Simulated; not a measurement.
# Single-point calculation, with input and output: Pt

Pt (slab, 12 atoms in the cell), computed with DFT PBE, scalar-relativistic, plane waves, PAW, no spin polarisation.

The structure derives from an entry of the Crystallography Open Database. It belongs to a series of runs on one base structure; here: the slab alone at its places under the adsorbate. Figures and captions count atoms from 1; the log counts them from 0 in places.

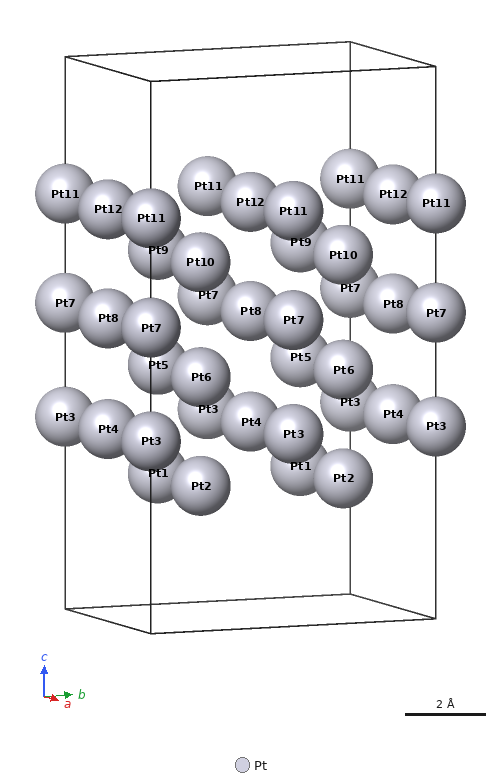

Fig. 1: The input geometry (spheres-only view of the 1 × 2 repeat of the cell, with the vacuum cut short, seen slightly off an axis; atoms are numbered from 1 in the order of the input). An atom can appear more than once, as a periodic image.

## Results in brief

```csv
quantity,value
outcome,converged
electrons treated,216
free energy,−150270.8597 eV
"work function, top face",5.42 eV
"work function, bottom face",5.41 eV
Fermi energy,2.570 eV
gap on the k-point mesh,none (metallic)
work function (upper face),5.42 eV
largest force (length of the vector),0.929 eV/Å
hardware,"4 threads of Intel Xeon @ 2.50GHz (Skylake/Cascade Lake), 32 GiB of memory available, shared host"
wall time,71 s (CPU time 4.7 min)
peak memory,3.6 GiB
```

Spin–orbit coupling is left out, which matters for Pt.

## The input
```yaml
crystal:
  lattice:
    - [5.53777746, 0.0, 0.0]
    - [0.0, 3.9158, 0.0]
    - [0.0, 0.0, 29.9422218799]
  atoms:
    - { symbol: Pt, position: [0.25, 0.5, 0.3339765512] }
    - { symbol: Pt, position: [0.75, 0.5, 0.3339765512] }
    - { symbol: Pt, position: [0.0, 0.0, 0.3802137471] }
    - { symbol: Pt, position: [0.5, 0.0, 0.3802137471] }
    - { symbol: Pt, position: [0.25, 0.5, 0.4264509429] }
    - { symbol: Pt, position: [0.75, 0.5, 0.4264509429] }
    - { symbol: Pt, position: [-0.0003433704, -6.37754e-05, 0.4770827049] }
    - { symbol: Pt, position: [0.4997363971, -4.5554e-05, 0.4742906821] }
    - { symbol: Pt, position: [0.2510038269, 0.5002973757, 0.5241894374] }
    - { symbol: Pt, position: [0.7480673414, 0.4994147862, 0.5241724917] }
    - { symbol: Pt, position: [0.0002699393, -0.0001941419, 0.5699984039] }
    - { symbol: Pt, position: [0.4994869569, -0.0001318406, 0.5670960238] }
basis:
  ecutwfc: 600.0
  fft_grid_basis: typed
kpoints:
  mp_grid: { grid: [5, 7, 1] }
hamiltonian:
  xc: pbe
  pseudopotentials: { kind: paw }
scf:
  occupations: { method: gaussian, width: 0.1 }
output:
  forces: true
  eigenvalues: true
  write_density: true
  volumetric_format: npy
efield:
  axis: 3
  dipole_correction: true
  ramp_width: 0.04
```

Command:
```bash
dft run input.yaml --threads 4 --pin off --max-ram 8847MiB --backend cpu --events-out ev --progress --plain --runs-dir out
```

## Log
```
Engine: dft, x86_64-unknown-linux-gnu
Pseudopotentials: kind: paw
Pseudopotential: Pt, paw, valence charge 18, recommended cutoff 420 eV (normal), Pt.paw
Functional definition: PBE
  parameter kappa = 0.804
  parameter beta = 0.06672455060314922
  exchange = pbe_x(kappa = kappa, mu = beta*pi^2/3)
  correlation = pbe_c(beta = beta)
Crystal: 12 atoms, lattice volume = 649.292 Å³
Basis set: ecut = 600 eV, 21639 PW (Γ), exchange–correlation on 90×64×480 points (8 copies of the dense FFT grid, shifted against one another)
Bands: 130, of which v1, the nominal top of the filled ones, is band 108 counted from 1 (107 counted from 0)
Symmetry: 1 space group operations
Space group: P1 (ITA 1), of the structure as read, at distance tolerance 8.7e-5 Å
k-points: 18 of 35 (time reversal used)
Non-local potential: Pt, projectors of the file, l = 0: 3, l = 1: 2, l = 2: 2, l = 3: 1
PAW form: soft (Blöchl's): semilocal exchange-correlation on the pseudo side does not see the compensation charge
PAW one-centre angular grid: Pt, 590 points (default); XC on 64 Gauss nodes
Initial density: superposition of atomic densities (neutral atoms: chi_scale 0, normalization atom), corrected by the library's trained network
Initial wavefunctions: pseudopotential atomic-orbital guess
Functional: x = pbe(κ = 0.804, μ = 0.2195149727645171), c = pbe(β = 0.06672455060314922)
SCF iter   1: F=—  HF=-150270.996757 eV  |F-HF|=—  |Δ(HF+E_count)|=         —  Δρ=1.00e-2  dr2=4.27e0  ethr=1.77e-3  p=-0.002 e·Å  D=-6.87e-4 V/Å  ΔV_dip=0.02 eV  dr2_dipole=8.96e-3  V_vac-E_F(+/−)=5.03/5.01 eV  ⟨swp⟩=7.6  Hψ=9918  notcnv=0  defer=66
efield: sawtooth ramp at fractional position 0.9320 (placed from the atoms, in the widest stretch of the axis that holds none; the zero of the levels goes with the place), width 0.0400; the density the first Hamiltonian is built on has a dipole p = -0.002 e·Å; the dipole correction subtracts the counter field D = -6.87e-4 V/Å, which shifts the + side's vacuum level by +0.02 eV against the − side's; the planar-averaged density in the ramp window peaks in size at 1.9e-6 e/Å³
preconditioner: auto → LDOS  [metal: Δε(μ)=0.028 eV  Ē_g=6.922 eV  σ=0.100 eV  W_gap=0.16  n_scr=134 (ndim 8)  ℏωp=16.0 eV  f_vac=0.659  D(μ)=27.12/eV (n_scr^D=220)  β→1.0]
SCF iter   2: F=—  HF=-150270.899856 eV  |F-HF|=—  |Δ(HF+E_count)|=   9.69e-2  Δρ=6.74e-3  dr2=5.35e-1  ethr=1.77e-3  p=-0.000 e·Å  D=-2.88e-5 V/Å  ΔV_dip=0.00 eV  dr2_dipole=2.38e-4  V_vac-E_F(+/−)=5.42/5.42 eV  ⟨swp⟩=2.0  Hψ=2809  notcnv=0  defer=197
SCF iter   3: F=—  HF=-150270.869149 eV  |F-HF|=—  |Δ(HF+E_count)|=   3.07e-2  Δρ=2.67e-3  dr2=2.14e-1  ethr=2.48e-4  p=-0.001 e·Å  D=-2.87e-4 V/Å  ΔV_dip=0.01 eV  dr2_dipole=3.04e-5  V_vac-E_F(+/−)=5.35/5.34 eV  ⟨swp⟩=2.0  Hψ=3067  notcnv=0  defer=205
SCF iter   4: F=—  HF=-150270.858910 eV  |F-HF|=—  |Δ(HF+E_count)|=   1.02e-2  Δρ=7.30e-4  dr2=8.68e-3  ethr=9.89e-5  p=-0.000 e·Å  D=-3.13e-5 V/Å  ΔV_dip=0.00 eV  dr2_dipole=1.23e-4  V_vac-E_F(+/−)=5.43/5.43 eV  ⟨swp⟩=1.5  Hψ=2191  notcnv=0  defer=205
SCF iter   5: F=—  HF=-150270.859401 eV  |F-HF|=—  |Δ(HF+E_count)|=   4.91e-4  Δρ=2.89e-4  dr2=1.26e-3  ethr=4.02e-6  p=-0.000 e·Å  D=-8.78e-5 V/Å  ΔV_dip=0.00 eV  dr2_dipole=5.52e-5  V_vac-E_F(+/−)=5.43/5.42 eV  ⟨swp⟩=2.0  Hψ=3185  notcnv=0  defer=205
SCF iter   6: F=—  HF=-150270.859389 eV  |F-HF|=—  |Δ(HF+E_count)|=   1.17e-5  Δρ=1.54e-4  dr2=3.74e-4  ethr=5.82e-7  p=-0.000 e·Å  D=-7.21e-5 V/Å  ΔV_dip=0.00 eV  dr2_dipole=3.51e-6  V_vac-E_F(+/−)=5.42/5.42 eV  ⟨swp⟩=1.9  Hψ=2715  notcnv=0  defer=205
SCF iter   7: F=—  HF=-150270.859430 eV  |F-HF|=—  |Δ(HF+E_count)|=   4.06e-5  Δρ=8.28e-5  dr2=1.07e-4  ethr=1.73e-7  p=-0.000 e·Å  D=-8.01e-5 V/Å  ΔV_dip=0.00 eV  dr2_dipole=1.48e-8  V_vac-E_F(+/−)=5.42/5.41 eV  ⟨swp⟩=1.2  Hψ=2246  notcnv=0  defer=205
SCF iter   8: F=—  HF=-150270.859418 eV  |F-HF|=—  |Δ(HF+E_count)|=   1.17e-5  Δρ=2.41e-5  dr2=9.49e-6  ethr=4.93e-8  p=-0.000 e·Å  D=-6.61e-5 V/Å  ΔV_dip=0.00 eV  dr2_dipole=6.07e-7  V_vac-E_F(+/−)=5.42/5.41 eV  ⟨swp⟩=1.9  Hψ=2848  notcnv=0  defer=205
SCF iter   9: F=—  HF=-150270.859699 eV  |F-HF|=—  |Δ(HF+E_count)|=   2.81e-4  Δρ=9.24e-6  dr2=1.20e-6  ethr=4.39e-9  p=-0.000 e·Å  D=-6.89e-5 V/Å  ΔV_dip=0.00 eV  dr2_dipole=4.91e-8  V_vac-E_F(+/−)=5.42/5.41 eV  ⟨swp⟩=2.1  Hψ=3285  notcnv=0  defer=195
SCF iter  10: F=—  HF=-150270.859699 eV  |F-HF|=—  |Δ(HF+E_count)|=   1.09e-7  Δρ=4.65e-6  dr2=3.21e-7  ethr=5.56e-10  p=-0.000 e·Å  D=-6.37e-5 V/Å  ΔV_dip=0.00 eV  dr2_dipole=1.03e-8  V_vac-E_F(+/−)=5.42/5.41 eV  ⟨swp⟩=2.0  Hψ=3194  notcnv=0  defer=195
iter 11 met the thresholds in force, and the SCF goes on: an eigenvalue changes by 13.49 meV, over its tolerance of 10.00 meV (output.eigenvalues, Limitations)
SCF iter  11: F=-150270.859699 eV  HF=-150270.859699 eV  |F-HF|=3.09e-9  |Δ(HF+E_count)|=   1.00e-7  Δρ=2.47e-6  dr2=8.64e-8  ethr=4.63e-11  p=-0.000 e·Å  D=-6.30e-5 V/Å  ΔV_dip=0.00 eV  dr2_dipole=2.00e-11  V_vac-E_F(+/−)=5.42/5.41 eV  ⟨swp⟩=16.8  Hψ=11843  notcnv=0
SCF iter  12: F=-150270.859699 eV  HF=-150270.859699 eV  |F-HF|=2.62e-10  |Δ(HF+E_count)|=   3.89e-8  Δρ=1.43e-6  dr2=3.07e-8  ethr=4.00e-11  p=-0.000 e·Å  D=-6.24e-5 V/Å  ΔV_dip=0.00 eV  dr2_dipole=9.14e-10  V_vac-E_F(+/−)=5.42/5.41 eV  ⟨swp⟩=6.2  Hψ=8087  notcnv=0
SCF 1 converged in 12 iterations: F = -150270.859699 eV  dr2 = 3.07e-8
  greatest PAW one-centre occupation: 1.000 electrons in one spin orbital (limit 2), on the Pt atom at site 3 (counted from 0), in its partial waves of l = 0
```

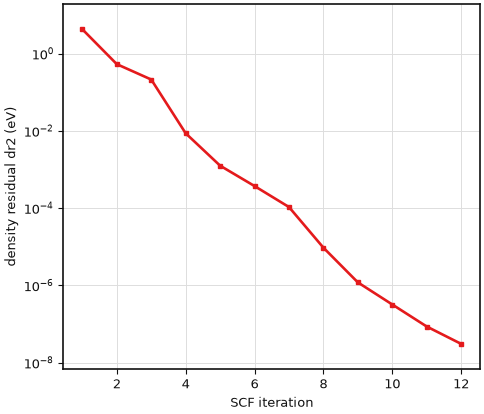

Fig. 2: Convergence of the self-consistent field: density residual dr2 against the SCF iteration. The residual falls at every step.

```
SCF converged after 12 iterations
an eigenvalue changed by more than its tolerance at an iteration that met the thresholds in force, so the SCF went on 1 time: the last check found none over its tolerance
Free energy (F): -150270.859699 eV
Harris-Foulkes:  -150270.859699 eV  (|F-HF|=2.62e-10)
Internal energy: -150270.711174 eV  (E = F + TS)
E sigma→0 (E₀):  -150270.785437 eV
Entropy (-TS):   -0.148525 eV (-12.377 meV/atom)
Fermi energy:    2.569521 eV
Dipole field:    D = -0.000085 V/Å  (p = -0.000305 e·Å, saw-weighted, corrected)
Work function:   Φ+ = 5.4164 eV   Φ− = 5.4138 eV
Levels:          The Fermi level and band energies are counted from a zero that moves with the ramp; work functions are not
--- Per-component energies (eV) ---
  E_band       = -5940.093504
  E_kinetic    = 7640.646684
  E_local      = -518646.365889  (includes V_loc(G=0)·N_el)
  E_nonlocal   = 2402.676438
  E_hartree    = 254873.283313
  E_xc         = -3131.403129
  E_vxc        = -3620.018811  (∫ρ·V_xc dr)
  E_paw        = -113449.004459  (= ΣΔE_a)
  E_vpaw       = -3463.588609  (= ΣTr[D̂ρ^β])
  E_aug_tail   = 0.001232  (compensation charges beyond the density's cutoff)
  E_efield     = 0.000000  (sawtooth field / dipole correction)
  E_vefield    = -0.000263  (∫n·V_field dr)
  E_ewald      = 220039.454636
  E_smearing   = -0.148525  (= −TS)
  E_closure    = -0.000000  (closes the sum)
  Σ components = -150270.859699   (vs F -150270.859699, Δ=0.00e0)
--- Forces (eV/Å), atoms counted from 1 ---
  atom   1  Pt    -0.02053990     0.00006808     0.23343156
  atom   2  Pt     0.02074246    -0.00035782     0.23403794
  atom   3  Pt     0.00037960     0.00006741    -0.68640549
  atom   4  Pt    -0.00012930     0.00012979    -0.92853190
  atom   5  Pt    -0.15156795     0.00030445     0.63841072
  atom   6  Pt     0.14539559    -0.00156909     0.63784117
  atom   7  Pt     0.00263746    -0.00051849    -0.44151566
  atom   8  Pt    -0.00297462    -0.00032142    -0.02426873
  atom   9  Pt    -0.19202196    -0.01727280     0.31386922
  atom  10  Pt     0.20727918     0.01954013     0.33011064
  atom  11  Pt    -0.02897242     0.00059698    -0.32608176
  atom  12  Pt     0.01977208    -0.00066716     0.01910902
  max |Σ_I F_I| component: 6.75e-6 eV/Å
--- Band table (eV; the first three rows and the last of 18) ---
  k-point 0: bands = ["-95.8288", "-95.8075", "-95.8053", "-95.8005", "-95.7959", "-95.7846", "-95.7752", "-95.7487", "-95.1118", "-94.9873", "-94.9759", "-94.9703", "-50.2459", "-50.2338", "-50.2140", "-50.2075", "-50.1968", "-50.1281", "-50.0502", "-50.0336", "-50.0291", "-50.0254", "-50.0161", "-50.0161", "-49.9965", "-49.9693", "-49.9577", "-49.9354", "-49.9308", "-49.9179", "-49.9077", "-49.8784", "-49.8780", "-49.8733", "-49.8567", "-49.8353", "-49.5725", "-49.5058", "-49.3523", "-49.3109", "-49.2631", "-49.2082", "-49.2001", "-49.1959", "-49.1457", "-49.0514", "-49.0271", "-49.0142", "-6.7426", "-5.2986", "-3.8960", "-3.8878", "-3.8475", "-3.4978", "-3.4695", "-3.4320", "-3.3025", "-3.2586", "-3.0144", "-2.9883", "-2.6911", "-2.6433", "-2.5363", "-1.9806", "-1.9404", "-1.9199", "-1.6583", "-1.5674", "-1.4676", "-1.3561", "-1.2339", "-1.1020", "-1.0850", "-1.0380", "-0.9358", "-0.7131", "-0.5279", "-0.4922", "-0.3585", "-0.1775", "0.1355", "0.1706", "0.4544", "0.4789", "0.5098", "0.5224", "0.7839", "0.8424", "0.9411", "1.2027", "1.2589", "1.3382", "1.3721", "1.4813", "1.6800", "1.6957", "1.8241", "2.0432", "2.2125", "2.3086", "2.3443", "2.3505", "2.3555", "2.4065", "2.5222", "2.6214", "2.6438", "2.7127", "2.9303", "2.9693", "3.0432", "3.3009", "4.6376", "4.6467", "4.9995", "5.0185", "5.0309", "5.0611", "5.3606", "6.0317", "7.3701", "7.8538", "8.0183", "8.0616", "8.3140", "8.4009", "8.8158", "9.3377", "9.4946", "10.7806"]
  k-point 1: bands = ["-95.8274", "-95.8079", "-95.8053", "-95.8003", "-95.7962", "-95.7850", "-95.7752", "-95.7490", "-95.1119", "-94.9873", "-94.9759", "-94.9703", "-50.2496", "-50.2350", "-50.2153", "-50.2101", "-50.2041", "-50.1417", "-50.0667", "-50.0479", "-50.0342", "-50.0122", "-50.0095", "-50.0050", "-49.9659", "-49.9634", "-49.9486", "-49.9405", "-49.9343", "-49.9231", "-49.9206", "-49.8834", "-49.8806", "-49.8582", "-49.8533", "-49.8383", "-49.5717", "-49.5050", "-49.3518", "-49.3116", "-49.2636", "-49.2092", "-49.1988", "-49.1958", "-49.1449", "-49.0503", "-49.0277", "-49.0142", "-6.4902", "-5.1543", "-3.8105", "-3.7353", "-3.7055", "-3.6578", "-3.4282", "-3.3471", "-3.2380", "-3.2040", "-3.1773", "-3.1655", "-2.7463", "-2.5827", "-2.5691", "-1.9124", "-1.9031", "-1.8742", "-1.4865", "-1.3537", "-1.1886", "-1.1292", "-1.1185", "-1.0452", "-0.9243", "-0.8814", "-0.6474", "-0.6250", "-0.5983", "-0.3803", "-0.3606", "-0.2473", "-0.0985", "-0.0247", "0.0518", "0.4561", "0.4917", "0.5140", "0.5635", "0.9078", "1.0492", "1.1081", "1.1137", "1.1523", "1.4187", "1.5100", "1.7172", "1.7571", "1.7882", "1.8355", "1.8534", "2.0913", "2.2572", "2.2819", "2.3089", "2.3248", "2.4325", "2.5863", "2.5876", "2.8209", "2.8821", "2.9172", "2.9310", "3.3275", "4.6695", "4.6698", "4.7875", "5.2189", "5.2389", "5.4688", "5.8902", "5.9258", "7.1934", "7.5753", "8.0835", "8.2248", "8.2603", "8.5468", "8.6026", "9.4251", "9.7738", "9.8937"]
  k-point 2: bands = ["-95.8237", "-95.8097", "-95.8052", "-95.7999", "-95.7967", "-95.7860", "-95.7752", "-95.7496", "-95.1119", "-94.9873", "-94.9759", "-94.9703", "-50.2661", "-50.2549", "-50.2210", "-50.2153", "-50.1883", "-50.1461", "-50.1188", "-50.0416", "-50.0376", "-49.9970", "-49.9926", "-49.9817", "-49.9656", "-49.9591", "-49.9523", "-49.9382", "-49.9359", "-49.9290", "-49.8977", "-49.8971", "-49.8785", "-49.8559", "-49.8478", "-49.8420", "-49.5693", "-49.5029", "-49.3506", "-49.3132", "-49.2649", "-49.2113", "-49.1960", "-49.1951", "-49.1434", "-49.0478", "-49.0293", "-49.0141", "-5.7765", "-4.7982", "-3.9838", "-3.6918", "-3.6794", "-3.6597", "-3.3057", "-3.2847", "-3.2540", "-3.1292", "-2.9912", "-2.9874", "-2.7076", "-2.1794", "-2.1156", "-1.8115", "-1.8042", "-1.6600", "-1.4041", "-1.2800", "-1.0373", "-0.9774", "-0.9755", "-0.8635", "-0.6472", "-0.6156", "-0.5683", "-0.4993", "-0.4888", "-0.4820", "-0.4163", "-0.3837", "-0.3040", "-0.1005", "0.1278", "0.1822", "0.2498", "0.3082", "0.5969", "0.7563", "0.7878", "0.8099", "0.8971", "1.3644", "1.3986", "1.4146", "1.4608", "1.5601", "1.5734", "1.6257", "1.6500", "1.9901", "2.1763", "2.2070", "2.2826", "2.4297", "2.5862", "2.7274", "2.7678", "2.7816", "2.8379", "2.8447", "2.8544", "2.8947", "3.5939", "4.4949", "4.4964", "4.8669", "5.5985", "5.7669", "5.7908", "6.6354", "7.3589", "7.3803", "8.4045", "8.6441", "8.7096", "8.7166", "9.1062", "9.3706", "9.7148", "9.7494"]
  k-point 17: bands = ["-95.8219", "-95.8140", "-95.8057", "-95.7982", "-95.7955", "-95.7833", "-95.7785", "-95.7491", "-95.1117", "-94.9833", "-94.9798", "-94.9705", "-50.1924", "-50.1785", "-50.1532", "-50.1439", "-50.1176", "-50.1093", "-50.0970", "-50.0928", "-50.0818", "-50.0744", "-50.0608", "-50.0142", "-50.0012", "-49.9880", "-49.9702", "-49.9482", "-49.9465", "-49.9212", "-49.9144", "-49.9019", "-49.8846", "-49.8679", "-49.8447", "-49.8376", "-49.5131", "-49.4238", "-49.3771", "-49.3511", "-49.3491", "-49.2054", "-49.2022", "-49.1954", "-49.1438", "-49.0423", "-49.0354", "-49.0149", "-5.5218", "-4.5789", "-4.2947", "-3.7667", "-3.3018", "-3.1444", "-3.0084", "-2.9620", "-2.7464", "-2.6660", "-2.6546", "-2.4809", "-2.4613", "-2.3809", "-2.2740", "-1.9723", "-1.9275", "-1.8255", "-1.8202", "-1.7982", "-1.7386", "-1.6061", "-1.3347", "-1.0823", "-0.8888", "-0.8616", "-0.8078", "-0.7788", "-0.6650", "-0.5719", "-0.5001", "-0.1964", "-0.1290", "-0.0893", "0.1422", "0.1892", "0.2440", "0.4164", "0.4894", "0.6096", "0.7097", "0.7149", "0.7613", "0.9763", "1.0302", "1.0839", "1.1761", "1.2132", "1.2266", "1.4322", "1.5881", "1.7754", "1.8234", "1.9783", "2.0188", "2.0831", "2.2191", "2.3422", "2.4407", "2.5091", "2.5351", "2.6157", "2.7311", "2.7441", "2.8730", "3.1959", "4.2345", "5.0998", "6.4525", "7.0946", "7.3331", "8.2697", "8.3784", "8.4743", "8.8700", "8.9505", "9.1107", "9.4190", "9.4404", "9.5067", "9.9197", "9.9476"]
```

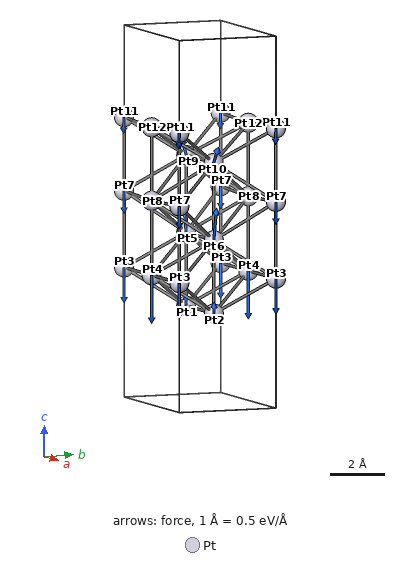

Fig. 3: Forces on the atoms as blue arrows (ball-and-stick view of the cell of the calculation, with the vacuum cut short, seen slightly off an axis; atoms are numbered from 1 in the order of the input); the smallest are left out. The largest act on Pt4 (0.93 eV/Å); Pt3 (0.69 eV/Å); Pt5, Pt6 (0.66 eV/Å); Pt7 (0.44 eV/Å), among others. The geometry is not a stationary point of this energy.

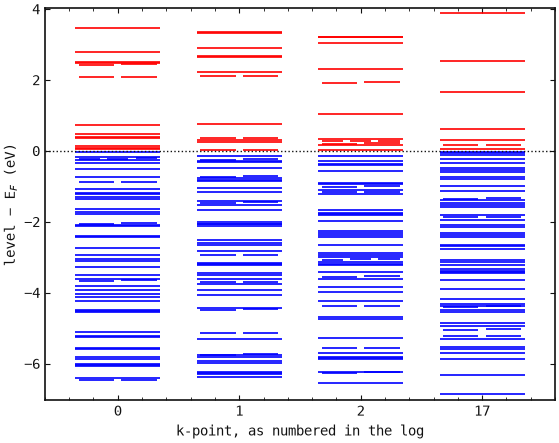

Fig. 4: Kohn–Sham levels near the Fermi level (dotted) at the few k-points that the log prints; levels within 0.02 eV of each other stand side by side. The system is metallic on the full mesh.
